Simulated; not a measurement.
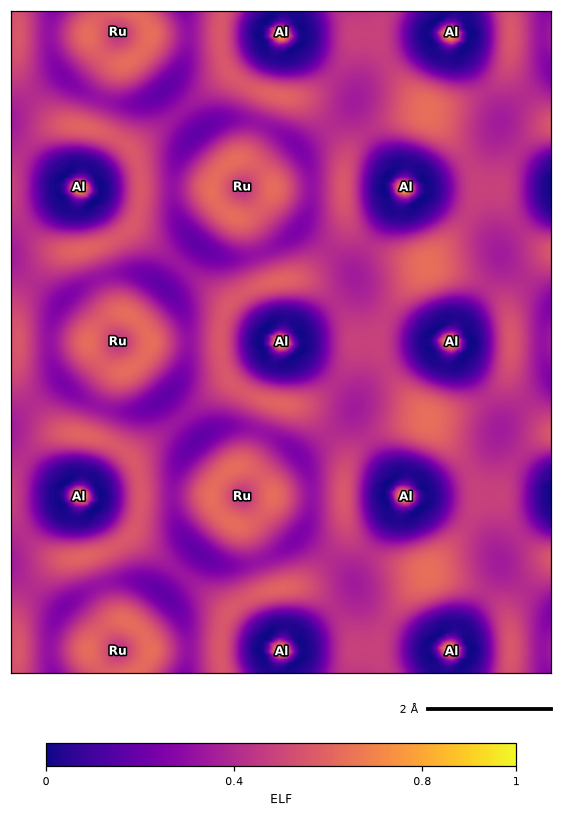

The picture shows: Al₂Ru. ELF on the (101) plane of the conventional cell.

Space group Fddd; a structure from a database of computed crystals, not necessarily the ambient phase; computed without spin polarisation; PAW files of the earlier set (soft_1).

These are results of DFT PBE, scalar-relativistic, plane waves, PAW, not measurements.

Core electrons are frozen (PAW), and the valence fields are smoothed inside the atomic spheres.

```
CELL_PARAMETERS angstrom
4.73750 0.00000 0.00000
0.00000 8.05189 0.00000
0.00000 0.00000 8.83469
ATOMIC_POSITIONS crystal
Al 0.25000 0.07901 0.25000
Al 0.75000 0.57901 0.25000
Al 0.75000 0.07901 0.75000
Al 0.25000 0.57901 0.75000
Al 0.25000 0.42099 0.25000
Al 0.75000 0.92099 0.25000
Al 0.75000 0.42099 0.75000
Al 0.25000 0.92099 0.75000
Al 0.00000 0.17099 0.00000
Al 0.50000 0.67099 0.00000
Al 0.50000 0.17099 0.50000
Al 0.00000 0.67099 0.50000
Al 0.50000 0.32901 0.00000
Al 0.00000 0.82901 0.00000
Al 0.00000 0.32901 0.50000
Al 0.50000 0.82901 0.50000
Ru 0.75000 0.25000 0.25000
Ru 0.25000 0.75000 0.25000
Ru 0.25000 0.25000 0.75000
Ru 0.75000 0.75000 0.75000
Ru 0.50000 0.00000 0.00000
Ru 0.00000 0.50000 0.00000
Ru 0.00000 0.00000 0.50000
Ru 0.50000 0.50000 0.50000
```

**Interpret the plot.**

- The plane passes through Al and Ru nuclei.
- Al–Ru (2.59 Å): the ELF is about 0.40 at the midpoint.
- Al–Al (2.61 Å): the ELF peaks at about 0.65 between the atoms.
- Al–Ru (2.65 Å): the ELF is about 0.40 at the midpoint.
- Al–Al (2.75 Å): the ELF is about 0.50 at the midpoint.
- The features right at Ru lie inside the PAW spheres, where the map follows smoothed inner orbitals and isn't to be read closely.

Time and hardware: the PBE single point behind this (6 atoms in its input) took 6.8 s on 4 threads of Intel Xeon Platinum 8259CL (Skylake/Cascade Lake), with a peak memory of 0.67 GiB. The command was `dft run input.yaml --threads 4 --pin off --max-ram 8192MiB --backend cpu --events-out ev --progress --plain --runs-dir out`. The host was shared, so the time is rough. The program was a development build.
